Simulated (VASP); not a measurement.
## InP: GW quasiparticle gap

How does the gap of InP change from the starting functional to GW? The cell is of the zinc-blende type, one of the forms listed for this formula. The start is a cell from a database of measured crystal structures.

Main program and level: VASP 6.6.1; r2SCAN; plane waves and PAW (In_d_GW, P_GW), in the first sound run; inputs show where later runs differ.

The database entry behind the starting cell differs from later determinations by our own check (0.1 to 0.3 % short, probably kX units), so it need not match the best structure at ambient conditions.

## (1) The structure

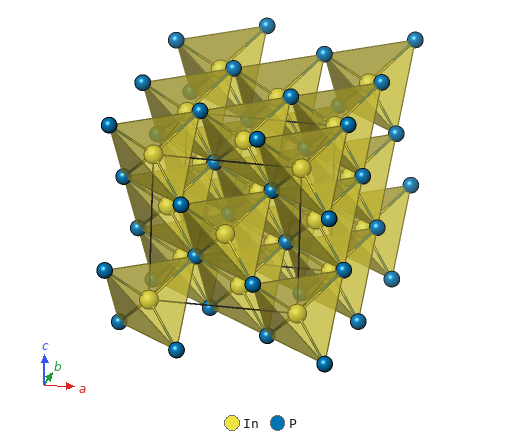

The starting structure, seen slightly off an axis (indium yellow, phosphorus blue). 1×2×1 cells are drawn. This picture shows the conventional cell, with its axes. Some periodic images of atoms are drawn too.

## (2) Ground state

The orbitals come from a self-consistent r2SCAN run with a tight EDIFF and a narrow smearing. KPOINTS_OPT adds the bands along a path, which shows whether the mesh holds the band edges.

Input file INCAR:

```
SYSTEM = InP
PREC = Accurate
ENCUT = 390
EDIFF = 1E-08
NELM = 100
ISMEAR = 0
SIGMA = 0.01
LREAL = .FALSE.
ALGO = Normal
METAGGA = R2SCAN
LASPH = .TRUE.
NBANDS = 15
LORBIT = 11
LWAVE = .TRUE.
LCHARG = .FALSE.
KPAR = 8
```

Input file POSCAR:

```
InP
1.0
    0.0000000000      2.9305000000      2.9305000000
    2.9305000000      0.0000000000      2.9305000000
    2.9305000000      2.9305000000      0.0000000000
In P
1 1
Direct
    0.0000000000      0.0000000000      0.0000000000
    0.7500000000      0.7500000000      0.7500000000
```

Input file KPOINTS:

```
Automatic mesh
0
Gamma
4 4 4
0 0 0
```

Input file KPOINTS_OPT:

```
Line mode
12
Line-mode
Reciprocal
  0.00000000   0.00000000   0.00000000 GAMMA
  0.50000000   0.00000000   0.50000000 X

  0.50000000   0.00000000   0.50000000 X
  0.50000000   0.25000000   0.75000000 W

  0.50000000   0.25000000   0.75000000 W
  0.37500000   0.37500000   0.75000000 K

  0.37500000   0.37500000   0.75000000 K
  0.00000000   0.00000000   0.00000000 GAMMA

  0.00000000   0.00000000   0.00000000 GAMMA
  0.50000000   0.50000000   0.50000000 L

  0.50000000   0.50000000   0.50000000 L
  0.62500000   0.25000000   0.62500000 U

  0.62500000   0.25000000   0.62500000 U
  0.50000000   0.25000000   0.75000000 W

  0.50000000   0.25000000   0.75000000 W
  0.50000000   0.50000000   0.50000000 L

  0.50000000   0.50000000   0.50000000 L
  0.37500000   0.37500000   0.75000000 K

  0.62500000   0.25000000   0.62500000 U
  0.50000000   0.00000000   0.50000000 X
```

PAW data sets: In_d_GW and P_GW (PBE family, release 64).

On the command line:

```sh
$ mpirun -np 8 vasp_std
```

Log:

```text
[banner, memory and clock lines left out]
running    8 mpi-ranks, on    1 nodes
 distrk:  each k-point on    1 cores,    8 groups
 distr:  one band on    1 cores,    1 groups

 POSCAR found type information on POSCAR InP
 POSCAR found :  2 types and       2 ions
|                                                                             |
|           W    W    AA    RRRRR   N    N  II  N    N   GGGG   !!!           |
|           W    W   A  A   R    R  NN   N  II  NN   N  G    G  !!!           |
|           W    W  A    A  R    R  N N  N  II  N N  N  G       !!!           |
|           W WW W  AAAAAA  RRRRR   N  N N  II  N  N N  G  GGG   !            |
|           WW  WW  A    A  R   R   N   NN  II  N   NN  G    G                |
|           W    W  A    A  R    R  N    N  II  N    N   GGGG   !!!           |
|                                                                             |
|     For optimal performance we recommend to set                             |
|       NCORE = 2 up to number-of-cores-per-socket                            |
|     NCORE specifies how many cores store one orbital (NPAR=cpu/NCORE).      |
|     This setting can greatly improve the performance of VASP for DFT.       |
|     The default, NCORE=1 might be grossly inefficient on modern             |
|     multi-core architectures or massively parallel machines. Do your        |
|     Unfortunately you need to use the default for GW and RPA                |
|     calculations (for HF NCORE is supported but not extensively tested      |
|     yet).                                                                   |
|                                                                             |

|                                                                             |
|               ----> ADVICE to this user running VASP <----                  |
|                                                                             |
|     You enforced a specific xc type in the INCAR file but a different       |
|     [... a line on the potential file left out ...]
|     I HOPE YOU KNOW WHAT YOU ARE DOING!                                     |
|                                                                             |

 LDA part: xc-table for (None), standard interpolation
 POSCAR, INCAR and KPOINTS ok, starting setup
 FFT: planning ... GRIDC
 FFT: planning ... GRID_SOFT
 FFT: planning ... GRID
 WAVECAR not read
 entering main loop
       N       E                     dE             d eps       ncg     rms          rms(c)
DAV:   1     0.906934541802E+02    0.90693E+02   -0.66555E+03   327   0.344E+03
DAV:   2    -0.265386684825E+02   -0.11723E+03   -0.10955E+03   449   0.631E+02
DAV:   3    -0.361623058088E+02   -0.96236E+01   -0.95801E+01   412   0.129E+02
DAV:   4    -0.364914008475E+02   -0.32910E+00   -0.32883E+00   356   0.242E+01
DAV:   5    -0.365342853403E+02   -0.42884E-01   -0.42881E-01   370   0.126E+01    0.700E+00
DAV:   6    -0.322271522536E+02    0.43071E+01   -0.24673E+00   338   0.138E+02    0.383E+00
DAV:   7    -0.321870900262E+02    0.40062E-01   -0.38389E-01   400   0.196E+01    0.229E+00
DAV:   8    -0.321976527592E+02   -0.10563E-01   -0.32862E-02   393   0.500E+00    0.916E-01
DAV:   9    -0.321994633533E+02   -0.18106E-02   -0.47992E-03   450   0.128E+00    0.132E-01
DAV:  10    -0.321994902457E+02   -0.26892E-04   -0.52999E-04   332   0.828E-01    0.380E-02
DAV:  11    -0.321995027513E+02   -0.12506E-04   -0.40590E-05   403   0.104E-01    0.668E-03
DAV:  12    -0.321995027266E+02    0.24757E-07   -0.20109E-06   379   0.286E-02    0.356E-03
DAV:  13    -0.321995025147E+02    0.21191E-06   -0.57850E-07   442   0.150E-02    0.112E-03
DAV:  14    -0.321995028572E+02   -0.34247E-06   -0.37060E-08   351   0.409E-03    0.359E-04
DAV:  15    -0.321995028339E+02    0.23216E-07   -0.72572E-09   274   0.707E-03    0.752E-05
DAV:  16    -0.321995028307E+02    0.32853E-08   -0.97029E-10   253   0.995E-04
   1 F= -.32199503E+02 E0= -.32199503E+02  d E =-.140300E-12
 Start KPOINTS_OPT (optional k-point list driver)
k-point batch [1-8\120]
       N       E                     dE             ncg
DAV:   1     0.179881233243E+03   -0.93443E+03      297
DAV:   2    -0.775229893393E+03   -0.95511E+03      449
DAV:   3    -0.868087371153E+03   -0.92857E+02      417
DAV:   4    -0.872484876164E+03   -0.43975E+01      368
DAV:   5    -0.872716106440E+03   -0.23123E+00      409
DAV:   6    -0.872739563592E+03   -0.23457E-01      378
DAV:   7    -0.872740294478E+03   -0.73089E-03      370
DAV:   8    -0.872740363666E+03   -0.69188E-04      406
DAV:   9    -0.872740366384E+03   -0.27180E-05      378
DAV:  10    -0.872740366634E+03   -0.25055E-06      420
DAV:  11    -0.872740366646E+03   -0.11898E-07      337
DAV:  12    -0.872740366647E+03   -0.66632E-09      260
[...]
k-point batch [113-120\120]
       N       E                     dE             ncg
DAV:   1     0.105154100054E+02   -0.42944E+04      315
DAV:   2    -0.878855235659E+03   -0.88937E+03      456
DAV:   3    -0.953165340347E+03   -0.74310E+02      448
DAV:   4    -0.955590854869E+03   -0.24255E+01      410
DAV:   5    -0.955723056077E+03   -0.13220E+00      386
DAV:   6    -0.955741509843E+03   -0.18454E-01      426
DAV:   7    -0.955741903514E+03   -0.39367E-03      379
DAV:   8    -0.955741938388E+03   -0.34874E-04      418
DAV:   9    -0.955741941428E+03   -0.30395E-05      396
DAV:  10    -0.955741941791E+03   -0.36346E-06      411
DAV:  11    -0.955741941807E+03   -0.16043E-07      324
DAV:  12    -0.955741941808E+03   -0.68405E-09      267
 writing wavefunctions
```

It took 34 s on 8 MPI ranks of Intel Xeon 6975P-C (Granite Rapids), shared host; peak memory 1.3 GiB; 3.5 min of CPU time.

Lines that name or quote the potential files are left out of all logs, and their timing lines are given in words.

Parts of OUTCAR (step 2):

```text
ion  position               nearest neighbor table
   1  0.000  0.000  0.000-   2 2.54   2 2.54   2 2.54   2 2.54
   2  0.750  0.750  0.750-   1 2.54   1 2.54   1 2.54   1 2.54

  LATTYP: Found a face centered cubic cell.
 ALAT       =     5.8610000000

 Subroutine GETGRP returns: Found 24 space group operations
 (whereof 24 operations were pure point group operations)

The static configuration has the point symmetry T_d .

 Found      8 irreducible k-points:

   k-points           NKPTS =      8   k-points in BZ     NKDIM =      8   number of bands    NBANDS=     15

   dimension x,y,z NGX =    28 NGY =   28 NGZ =   28
   dimension x,y,z NGXF=    56 NGYF=   56 NGZF=   56

   ENCUT  =  390.0 eV  28.66 Ry    5.35 a.u.   6.67  6.67  6.67*2*pi/ulx,y,z

   NELECT =      18.0000    total number of electrons

 k-points in reciprocal lattice and weights: Automatic mesh
   0.00000000  0.00000000  0.00000000       0.016
   0.25000000  0.00000000  0.00000000       0.125
   0.50000000  0.00000000  0.00000000       0.062
   0.25000000  0.25000000  0.00000000       0.094
   0.50000000  0.25000000  0.00000000       0.375
  -0.25000000  0.25000000  0.00000000       0.188
   0.50000000  0.50000000  0.00000000       0.047
  -0.25000000  0.50000000  0.25000000       0.094

 average (electrostatic) potential at core
       1 -79.9051       2 -77.7734

 E-fermi :   3.8162

 k-point     1 :       0.0000    0.0000    0.0000
  band No.  band energies     occupation
    ...
      5     -10.7808      2.00000
      6      -8.2342      2.00000
      7       3.7699      2.00000
      8       3.7700      2.00000
      9       3.7700      2.00000
     10       4.9131      0.00000
     11       8.1782      0.00000
     12       8.1782      0.00000
     13       8.1782      0.00000
     14      12.8676      0.00000
    ...

 k-point     2 :       0.2500    0.0000    0.0000
  band No.  band energies     occupation
    ...
      5     -10.7785      2.00000
      6      -7.5229      2.00000
      7       0.2723      2.00000
      8       3.1919      2.00000
      9       3.1919      2.00000
     10       5.9235      0.00000
     11       8.9009      0.00000
     12       8.9009      0.00000
     13       9.5084      0.00000
     14      12.7709      0.00000
    ...

 k-point     3 :       0.5000    0.0000    0.0000
  band No.  band energies     occupation
    ...
      5     -10.7667      2.00000
      6      -6.4303      2.00000
      7      -2.1257      2.00000
      8       2.7589      2.00000
      9       2.7589      2.00000
     10       5.6073      0.00000
     11       8.8965      0.00000
     12       8.8965      0.00000
     13      11.2981      0.00000
     14      13.8448      0.00000
    ...

  Total        0.3468357      0.3468357      0.3468357      0.0000000      0.0000000      0.0000000
  in kB       11.0402581     11.0402581     11.0402581      0.0000000      0.0000000      0.0000000
  external PRESSURE =      11.0402581 kB  Pullay stress =       0.0000000 kB

  energy-cutoff  :      390.00
  volume of cell :       50.33
      direct lattice vectors                 reciprocal lattice vectors
     0.000000000  2.930500000  2.930500000    -0.170619348  0.170619348  0.170619348
     2.930500000  0.000000000  2.930500000     0.170619348 -0.170619348  0.170619348
     2.930500000  2.930500000  0.000000000     0.170619348  0.170619348 -0.170619348

 POSITION                                       TOTAL-FORCE (eV/Angst)
 -----------------------------------------------------------------------------------
      0.00000      0.00000      0.00000         0.000000      0.000000     -0.000000
      4.39575      4.39575      4.39575        -0.000000     -0.000000      0.000000
 -----------------------------------------------------------------------------------
    total drift:                                0.000005      0.000005      0.000005

  FREE ENERGIE OF THE ION-ELECTRON SYSTEM (eV)
  ---------------------------------------------------
  free  energy   TOTEN  =       -32.1995028307 eV

  energy  without entropy=      -32.1995028307  energy(sigma->0) =      -32.19950283

 total charge
# of ion       s       p       d       f       tot
--------------------------------------------------
    1        0.890   0.732   9.967   0.023  11.612
    2        1.100   1.734   0.031   0.000   2.865
--------------------------------------------------
tot          1.990   2.466   9.998   0.023  14.477

[... 3 further parts left out ...]
```

The PAW data sets were made with PBE, which is usual practice but a small mismatch for other functionals.

Numbers from this step:

* free energy (TOTEN): -32.20 eV
* Fermi energy: 3.816 eV
* pressure: 1.104 GPa
* least gap on mesh and path: 1.143 eV
* least direct gap on mesh and path: 1.143 eV

The highest empty bands on the path are converged less tightly, to about 0.1 eV. Electronic bands along the path, in eV, zero at the valence-band top; v1 is the highest filled band, c1 the lowest empty one:

```
    point     v3     v2     v1    c1    c2    c3     c4
        Γ   0.00   0.00   0.00  1.14  4.41  4.41   4.41
        X  -5.89  -2.42  -2.42  1.98  2.52  9.87  10.27
        W  -5.73  -3.07  -3.01  4.56  4.77  6.01   6.56
        K  -5.74  -3.43  -2.02  2.61  4.73  7.98   8.01
        Γ   0.00   0.00   0.00  1.14  4.41  4.41   4.41
        L  -5.90  -1.01  -1.01  1.84  5.13  5.13   7.53
        U  -5.74  -3.43  -2.02  2.61  4.73  7.98   8.01
        W  -5.73  -3.07  -3.01  4.56  4.77  6.01   6.56
        L  -5.90  -1.01  -1.01  1.84  5.13  5.13   7.53
        K  -5.74  -3.43  -2.02  2.61  4.73  7.98   8.01
jump to U  -5.74  -3.43  -2.02  2.61  4.73  7.98   8.01
        X  -5.89  -2.42  -2.42  1.98  2.52  9.87  10.27
```

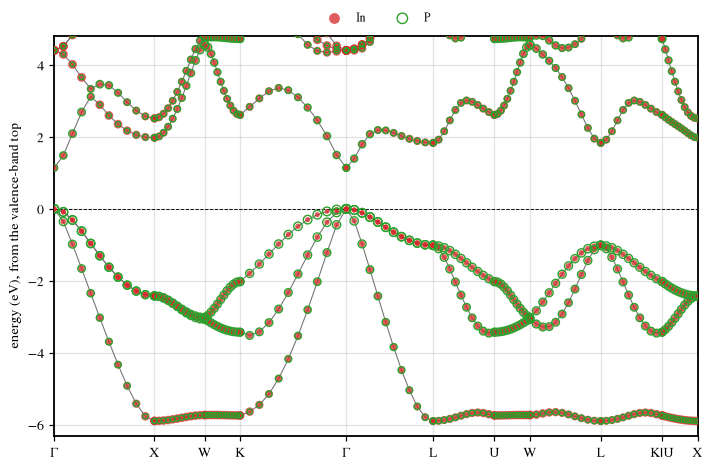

Electronic bands along the path; dots are coloured as in the legend, and their area grows with the weight.

The cell has a gap of 1.14 eV on mesh and path. Spin-orbit coupling is left out, which can shift or reorder these edges.

## (3) Empty bands

The next step needs empty bands that the ground-state run didn't converge, so the Hamiltonian is diagonalised exactly for NBANDS bands, in a single step. LOPTICS writes the k-derivatives of the orbitals (WAVEDER), which give the long-wavelength limit of the screening.

Input file INCAR:

```
SYSTEM = InP
PREC = Accurate
ENCUT = 390
ISMEAR = 0
SIGMA = 0.01
LREAL = .FALSE.
METAGGA = R2SCAN
LASPH = .TRUE.
NBANDS = 88
ALGO = Exact
NELM = 1
LWAVE = .TRUE.
LCHARG = .FALSE.
LOPTICS = .TRUE.
NEDOS = 1000
CSHIFT = 0.1
```

POSCAR is that of step 2.

KPOINTS is that of step 2.

On the command line:

```sh
$ mpirun -np 8 vasp_std
```

Log:

```text
[banner, memory and clock lines left out]
running    8 mpi-ranks, on    1 nodes
 distrk:  each k-point on    8 cores,    1 groups
 distr:  one band on    1 cores,    8 groups

 POSCAR found type information on POSCAR InP
 POSCAR found :  2 types and       2 ions
 [... a notice as in an earlier step ...]

 [... a notice as in an earlier step ...]

 LDA part: xc-table for (None), standard interpolation
 found WAVECAR, reading the header
  number of bands has changed, file:    15 present:    88
  trying to continue reading WAVECAR, but it might fail
 POSCAR, INCAR and KPOINTS ok, starting setup
 FFT: planning ... GRIDC
 FFT: planning ... GRID_SOFT
 FFT: planning ... GRID
 reading WAVECAR
 random initialization beyond band           15
 the WAVECAR file was read successfully
 initial charge from wavefunction
 entering main loop
       N       E                     dE             d eps       ncg     rms          rms(c)
DIA:   1    -0.321995028554E+02   -0.32200E+02    0.00000E+00     0   0.000E+00
   1 F= -.32199503E+02 E0= -.32199503E+02  d E =-.407460E-12
 writing wavefunctions
 optical routines
 imaginary and real dielectric function
 direction            1
 direction            2
 direction            3
```

Run time: 8 s. Hardware: 8 MPI ranks; peak memory 1.1 GiB.

Parts of OUTCAR (step 3):

```text
The static configuration has the point symmetry T_d .

 Found      8 irreducible k-points:

   k-points           NKPTS =      8   k-points in BZ     NKDIM =      8   number of bands    NBANDS=     88

   NELECT =      18.0000    total number of electrons

 E-fermi :   3.8150

 k-point     1 :       0.0000    0.0000    0.0000
  band No.  band energies     occupation
    ...
      5     -10.7808      2.00000
      6      -8.2342      2.00000
      7       3.7700      2.00000
      8       3.7700      2.00000
      9       3.7700      2.00000
     10       4.9131      0.00000
     11       8.1782      0.00000
     12       8.1782      0.00000
     13       8.1782      0.00000
     14      12.8676      0.00000
    ...

 k-point     2 :       0.2500    0.0000    0.0000
  band No.  band energies     occupation
    ...
      5     -10.7784      2.00000
      6      -7.5229      2.00000
      7       0.2723      2.00000
      8       3.1920      2.00000
      9       3.1920      2.00000
     10       5.9236      0.00000
     11       8.9009      0.00000
     12       8.9009      0.00000
     13       9.5084      0.00000
     14      12.7709      0.00000
    ...

  Total        0.3455159      0.3455159      0.3455159     -0.0000000     -0.0000000      0.0000000
  in kB       10.9982479     10.9982479     10.9982479     -0.0000000     -0.0000000      0.0000000
  external PRESSURE =      10.9982479 kB  Pullay stress =       0.0000000 kB

 POSITION                                       TOTAL-FORCE (eV/Angst)
 -----------------------------------------------------------------------------------
      0.00000      0.00000      0.00000        -0.000000     -0.000000     -0.000000
      4.39575      4.39575      4.39575         0.000000      0.000000      0.000000
 -----------------------------------------------------------------------------------
    total drift:                                0.000005      0.000005      0.000005

  FREE ENERGIE OF THE ION-ELECTRON SYSTEM (eV)
  ---------------------------------------------------
  free  energy   TOTEN  =       -32.1995028554 eV

  energy  without entropy=      -32.1995028554  energy(sigma->0) =      -32.19950286

 plasma frequency squared (from intraband transitions) (eV^2)
  --------------------------------------------------------------------------------------
       0.000       0.000       0.000
       0.000       0.000       0.000
       0.000       0.000       0.000

[... 9 parts as in an earlier step ...]

[... 3 further parts left out ...]
```

WAVECAR now holds 88 bands for 18 electrons. Its independent-particle dielectric tensor has xx, yy, zz = 20.6, 20.6, 20.6 on this mesh, which isn't tested for convergence in mesh or bands and lacks local fields.

(Continued in part 2 of 4.)

[Lines on the potential files, build, host, timing and source positions are cut from VASP's logs without a mark.]

[Logs are printed without paths, hosts, clocks, repeated set-up lines and the standing remarks that a program may print on its own settings, such as how far it seeks lower states.]

[Hosts, paths, dates, database ids (printed as entryN), source tags and the programs' standing remarks are cut or masked in the printed files.]

[Pressures printed for these runs are not shown converged in the cutoff: they can be off by several GPa and have the wrong sign.]

[In band tables of VASP the shares of atoms and orbitals are scaled to a sum of 1 inside the atoms' spheres.]
